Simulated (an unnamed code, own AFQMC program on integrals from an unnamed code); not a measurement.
# AlGeH (triplet): quantum Monte Carlo beside coupled cluster at angle Al2–Ge1–H3 = 53.8°, cc-pVDZ

How near does AFQMC come to the top of the ladder for AlGeH (triplet)?

Method: cc-pVDZ, frozen cores; program: unnamed code, Gaussian basis, and an in-house AFQMC program on its integrals; all values are calculated.

Plan: PBE (unrestricted); r2SCAN (unrestricted); PBE0 (unrestricted); B3LYP (unrestricted); wB97M-V (unrestricted); B2PLYP (unrestricted); CCSD(T) on UHF; CCSDT(Q) on UHF; Phaseless AFQMC, CISD trial on UHF; Phaseless AFQMC, single-determinant trial on UHF; Free-projection AFQMC, CISD trial on UHF; Free-projection AFQMC, single-determinant trial on UHF.

4 further runs of the same task are left out: 4 that didn't finish.

### 1 What is computed

The geometry derives from a PBE0/def2-TZVP stationary point (not a proven minimum). One angle is set to the value named; bond lengths are kept. No spin-orbit coupling is included. The filled d shell of Ge may be among the frozen orbitals whatever the setting's name suggests; the logs give the count.

3 atoms, charge 0, spin multiplicity 3.

Atoms are counted from 1 here; the program's logs count them from 0.

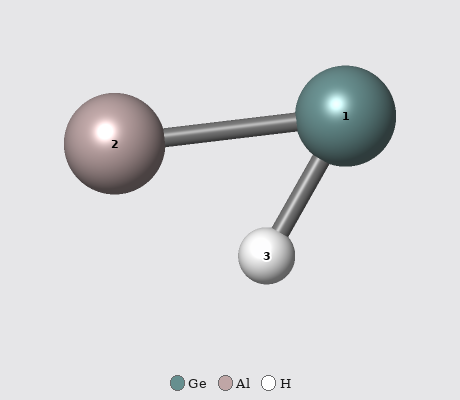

The structure; germanium teal, aluminium light grey, hydrogen white; atoms are numbered from 1 in the order of the file.

### 2 PBE (unrestricted)

in.yaml

```yaml
crystal:
  periodic: [false, false, false]
  atoms:
    - {symbol: Ge, position_ang: [0.000000, -0.008843, 0.666646]}
    - {symbol: Al, position_ang: [0.000000, -0.026517, -1.782004]}
    - {symbol: H, position_ang: [0.000000, 1.347127, -0.341215]}
basis:
  gaussian: {orbitals: cc-pVDZ}
magnetization: {spin_polarized: true, initial_magnetization: 2}
hamiltonian: {xc: {name: PBE}}
output: {orbitals: {seedname: orbitals}}
```

On the command line:

```bash
$ dft run in.yaml --threads 1 --pin off --events-out ev --progress --plain --max-ram 1382MiB
```

Output:

```text
Functional definition: PBE
  name "PBE"
  cite "Perdew, Burke & Ernzerhof, Phys. Rev. Lett. 77, 3865 (1996) doi:10.1103/PhysRevLett.77.3865"
  parent pbe
  parameter kappa = 0.804
  parameter beta = 0.06672455060314922
  exchange = pbe_x(kappa = kappa, mu = beta*pi^2/3)
  correlation = pbe_c(beta = beta)
554 factors; integrals over basis functions are off by at most 1.0e-3 eV
mean field evaluation 1: about -63115.6257 eV, gradient 9.5e0 eV
mean field evaluation 2: about -63113.2778 eV, gradient 1.6e1 eV
mean field evaluation 4: about -63116.6053 eV, gradient 1.5e0 eV
mean field evaluation 8: about -63116.6331 eV, gradient 2.6e-2 eV
mean field evaluation 16: about -63116.6331 eV, gradient 2.8e-5 eV
mean field -63116.63309494 eV, -2319.4934842486 hartree, gradient 2.8e-5 eV, S^2 2.006732; 0 other end points of the search recorded, 0 dependent functions left out
reference -63116.63312554 eV, -2319.4934853733 hartree; 24, 22 occupied and 26, 28 virtual orbitals, 554 factors
Total energy: -63116.63312554 eV, -2319.4934853733 hartree
```

Run time: 1.2 s. Hardware: 1 thread of Intel Xeon Platinum 8488C (Sapphire Rapids), shared host.

From the report: ⟨S²⟩ of the determinant 2.007 (pure triplet: 2.00).

### 3 r2SCAN (unrestricted)

Edit in.yaml of step 2 so:

```diff
@@ -9,3 +9,2 @@
 magnetization: {spin_polarized: true, initial_magnetization: 2}
-hamiltonian: {xc: {name: PBE}}
-output: {orbitals: {seedname: orbitals}}
+hamiltonian: {xc: {name: r2SCAN}}
```

The command is unchanged.

Output:

```text
Functional definition: r2SCAN
  name "r2SCAN"
  cite "Furness, Kaplan, Ning, Perdew & Sun, J. Phys. Chem. Lett. 11, 8208 (2020) doi:10.1021/acs.jpclett.0c02405"
  cite "Furness, Kaplan, Ning, Perdew & Sun, J. Phys. Chem. Lett. 11, 9248 (2020) doi:10.1021/acs.jpclett.0c03077"
  parent r2scan
  parameter k0 = 0.174
  parameter k1 = 0.065
  parameter a1 = 4.9479
  exchange = r2scan_x(k0 = k0, k1 = k1, a1 = a1)
  correlation = r2scan_c
554 factors; integrals over basis functions are off by at most 1.0e-3 eV
mean field evaluation 1: about -63126.8514 eV, gradient 8.5e0 eV
mean field evaluation 2: about -63125.1710 eV, gradient 1.5e1 eV
mean field evaluation 4: about -63127.7064 eV, gradient 1.1e0 eV
mean field evaluation 8: about -63127.7250 eV, gradient 3.7e-2 eV
mean field evaluation 16: about -63127.7251 eV, gradient 7.4e-5 eV
mean field -63127.72506323 eV, -2319.9011065647 hartree, gradient 7.4e-5 eV, S^2 2.017839; 0 other end points of the search recorded, 0 dependent functions left out
reference -63127.72507495 eV, -2319.9011069955 hartree; 24, 22 occupied and 26, 28 virtual orbitals, 554 factors
Total energy: -63127.72507495 eV, -2319.9011069955 hartree
```

It took 2.3 s on 1 thread of Intel Xeon Platinum 8488C (Sapphire Rapids), shared host.

From the report: ⟨S²⟩ of the determinant 2.018 (pure triplet: 2.00).

### 4 PBE0 (unrestricted)

Edit in.yaml of step 3 so:

```diff
@@ -9,2 +9,3 @@
 magnetization: {spin_polarized: true, initial_magnetization: 2}
-hamiltonian: {xc: {name: r2SCAN}}
+hamiltonian: {xc: {name: PBE0}}
+output: {orbitals: {seedname: orbitals}}
```

Same command.

Output:

```text
Functional definition: PBE0
  name "PBE0"
  cite "Adamo & Barone, J. Chem. Phys. 110, 6158 (1999) doi:10.1063/1.478522"
  cite "Perdew, Burke & Ernzerhof, Phys. Rev. Lett. 77, 3865 (1996) doi:10.1103/PhysRevLett.77.3865"
  parent pbe
  parameter a = 0.25
  parameter kappa = 0.804
  parameter beta = 0.06672455060314922
  exchange = (1 - a)*pbe_x(kappa = kappa, mu = beta*pi^2/3) + a*exact_x
  correlation = pbe_c(beta = beta)
554 factors; integrals over basis functions are off by at most 1.0e-3 eV
mean field evaluation 1: about -63118.0344 eV, gradient 7.0e0 eV
mean field evaluation 2: about -63118.0061 eV, gradient 7.3e0 eV
mean field evaluation 4: about -63118.6128 eV, gradient 5.4e-1 eV
mean field evaluation 8: about -63118.6345 eV, gradient 6.7e-2 eV
mean field evaluation 16: about -63118.6347 eV, gradient 1.3e-4 eV
mean field -63118.63466139 eV, -2319.5670404590 hartree, gradient 3.5e-5 eV, S^2 2.013422; 0 other end points of the search recorded, 0 dependent functions left out
reference -63118.63468429 eV, -2319.5670413005 hartree; 24, 22 occupied and 26, 28 virtual orbitals, 554 factors
Total energy: -63118.63468429 eV, -2319.5670413005 hartree
```

It took 1.6 s on 1 thread of Intel Xeon Platinum 8488C (Sapphire Rapids), shared host.

From the report: ⟨S²⟩ of the determinant 2.013 (pure triplet: 2.00).

### 5 B3LYP (unrestricted)

Edit in.yaml of step 4 so:

```diff
@@ -9,3 +9,2 @@
 magnetization: {spin_polarized: true, initial_magnetization: 2}
-hamiltonian: {xc: {name: PBE0}}
-output: {orbitals: {seedname: orbitals}}
+hamiltonian: {xc: {name: B3LYP}}
```

Launched as before.

Output, shortened:

```text
Functional definition: B3LYP
  name "B3LYP"
  cite "Stephens, Devlin, Chabalowski & Frisch, J. Phys. Chem. 98, 11623 (1994) doi:10.1021/j100096a001"
  cite "Becke, Phys. Rev. A 38, 3098 (1988) doi:10.1103/PhysRevA.38.3098"
  cite "Lee, Yang & Parr, Phys. Rev. B 37, 785 (1988) doi:10.1103/PhysRevB.37.785"
  cite "Vosko, Wilk & Nusair, Can. J. Phys. 58, 1200 (1980) doi:10.1139/p80-159"
[...]
554 factors; integrals over basis functions are off by at most 1.0e-3 eV
[...]
mean field -63130.68656294 eV, -2320.0099396716 hartree, gradient 7.4e-5 eV, S^2 2.007868; 0 other end points of the search recorded, 0 dependent functions left out
reference -63130.68675057 eV, -2320.0099465671 hartree; 24, 22 occupied and 26, 28 virtual orbitals, 554 factors
Total energy: -63130.68675057 eV, -2320.0099465671 hartree
```

It took 1.5 s on 1 thread of Intel Xeon Platinum 8488C (Sapphire Rapids), shared host.

From the report: ⟨S²⟩ of the determinant 2.008 (pure triplet: 2.00).

### 6 wB97M-V (unrestricted)

Edit in.yaml of step 5 so:

```diff
@@ -9,2 +9,3 @@
 magnetization: {spin_polarized: true, initial_magnetization: 2}
-hamiltonian: {xc: {name: B3LYP}}
+hamiltonian: {xc: {name: wB97M-V}}
+output: {orbitals: {seedname: orbitals}}
```

Same command.

Output, shortened:

```text
Functional definition: wB97M-V
  name "wB97M-V"
  cite "Mardirossian & Head-Gordon, J. Chem. Phys. 144, 214110 (2016) doi:10.1063/1.4952647"
  cite "Becke, J. Chem. Phys. 107, 8554 (1997) doi:10.1063/1.475007"
  cite "Vydrov & Van Voorhis, J. Chem. Phys. 133, 244103 (2010) doi:10.1063/1.3521275"
  # Of w^i u^j: cxij and so on, Table III.
[...]
  gx(w, u) = 1 - cx + cx01*u + cx10*w
  gss(w, u) = css00 + css04*u^4 + css10*w + css20*w^2 + css43*w^4*u^3
  gos(w, u) = cos00 + cos10*w + (cos20 + cos21*u)*w^2 + (cos60 + cos61*u)*w^6
[...]
      + integral(e_c_pw_mod_opposite_spin*gos(b97_w_opposite, b97_u_opposite)) + vv10(b, c)
554 factors; integrals over basis functions are off by at most 1.0e-3 eV
166 factors; integrals over basis functions are off by at most 1.1e-5 eV
[...]
mean field -63125.22512267 eV, -2319.8092354438 hartree, gradient 2.3e-5 eV, S^2 2.008257; 0 other end points of the search recorded, 0 dependent functions left out
reference -63125.22515453 eV, -2319.8092366144 hartree; 24, 22 occupied and 26, 28 virtual orbitals, 554 factors
Total energy: -63125.22515453 eV, -2319.8092366144 hartree
```

Wall time 6 s (1 thread of Intel Xeon Platinum 8488C (Sapphire Rapids), shared host).

From the report: ⟨S²⟩ of the determinant 2.008 (pure triplet: 2.00).

### 7 B2PLYP (unrestricted)

Edit in.yaml of step 6 so:

```diff
@@ -9,3 +9,3 @@
 magnetization: {spin_polarized: true, initial_magnetization: 2}
-hamiltonian: {xc: {name: wB97M-V}}
-output: {orbitals: {seedname: orbitals}}
+hamiltonian: {xc: {name: B2PLYP}}
+correlation: {electrons: outside_noble_gas}
```

Same command.

Output, shortened:

```text
Functional definition: B2PLYP
  name "B2PLYP"
  cite "Grimme, J. Chem. Phys. 124, 034108 (2006) doi:10.1063/1.2148954"
  cite "Becke, Phys. Rev. A 38, 3098 (1988) doi:10.1103/PhysRevA.38.3098"
  cite "Lee, Yang & Parr, Phys. Rev. B 37, 785 (1988) doi:10.1103/PhysRevB.37.785"
[...]
554 factors; integrals over basis functions are off by at most 1.0e-3 eV
[...]
mean field -63113.01221910 eV, -2319.3604195157 hartree, gradient 2.9e-6 eV, S^2 2.021539; 0 other end points of the search recorded, 0 dependent functions left out
19 core orbitals not correlated: weight in the atoms' cores, before any rotation towards them, 0.999 or more for the frozen orbitals, at most 0.000 for the correlated occupied ones
reference -63113.01233791 eV, -2319.3604238821 hartree; 5, 3 occupied and 26, 28 virtual orbitals, 554 factors
second order -4.13459538 eV of doubles, -0.00000000 eV of singles
Total energy: -63114.12867867 eV, -2319.4014486481 hartree
```

Wall time 1.6 s (1 thread of Intel Xeon Platinum 8488C (Sapphire Rapids), shared host).

From the report: ⟨S²⟩ of the determinant 2.022 (pure triplet: 2.00).

### 8 CCSD(T) on UHF

Edit in.yaml of step 7 so:

```diff
@@ -9,3 +9,2 @@
 magnetization: {spin_polarized: true, initial_magnetization: 2}
-hamiltonian: {xc: {name: B2PLYP}}
-correlation: {electrons: outside_noble_gas}
+correlation: {method: ccsd_t, electrons: outside_noble_gas, hamiltonian_folder: ham}
```

Same command.

Output, shortened:

```text
Functional definition: HF
  name "HF"
  cite "Fock, Z. Phys. 61, 126 (1930) doi:10.1007/BF01340294"
  parent pbe
[...]
554 factors; integrals over basis functions are off by at most 1.0e-3 eV
[...]
mean field -63070.26322952 eV, -2317.7894231249 hartree, gradient 5.2e-6 eV, S^2 2.074701; 3 other end points of the search recorded, 0 dependent functions left out
determinant -63070.26322952 eV, -2317.7894231249 hartree, with singles and doubles -63074.22695882 eV, -2317.9350874900 hartree
determinant -63067.54853349 eV, -2317.6896598861 hartree, with singles and doubles -63071.44250745 eV, -2317.8327607895 hartree
19 core orbitals not correlated: weight in the atoms' cores, before any rotation towards them, 1.000 or more for the frozen orbitals, at most 0.000 for the correlated occupied ones
reference -63070.26322952 eV, -2317.7894231249 hartree; 5, 3 occupied and 26, 28 virtual orbitals, 554 factors
second order -3.06363334 eV of doubles, -0.00000000 eV of singles
cycle   1  -3.96347108 eV  change    2.6e-4 eV  update   1.6e-3
[...]
cycle   9  -3.96383801 eV  change    7.8e-7 eV  update   2.5e-6
perturbative correction -0.16186127 eV, -0.0059482920 hartree
Total energy: -63074.38892880 eV, -2317.9410397770 hartree
```

It took 2.4 s on 1 thread of Intel Xeon Platinum 8488C (Sapphire Rapids), shared host.

From the report: ⟨S²⟩ of the determinant 2.075 (pure triplet: 2.00); correlation -4.1257 eV; T1 0.037; largest double amplitude 0.06.

This run also writes the integrals to the folder ham.

(Continued in part 2 of 2.)
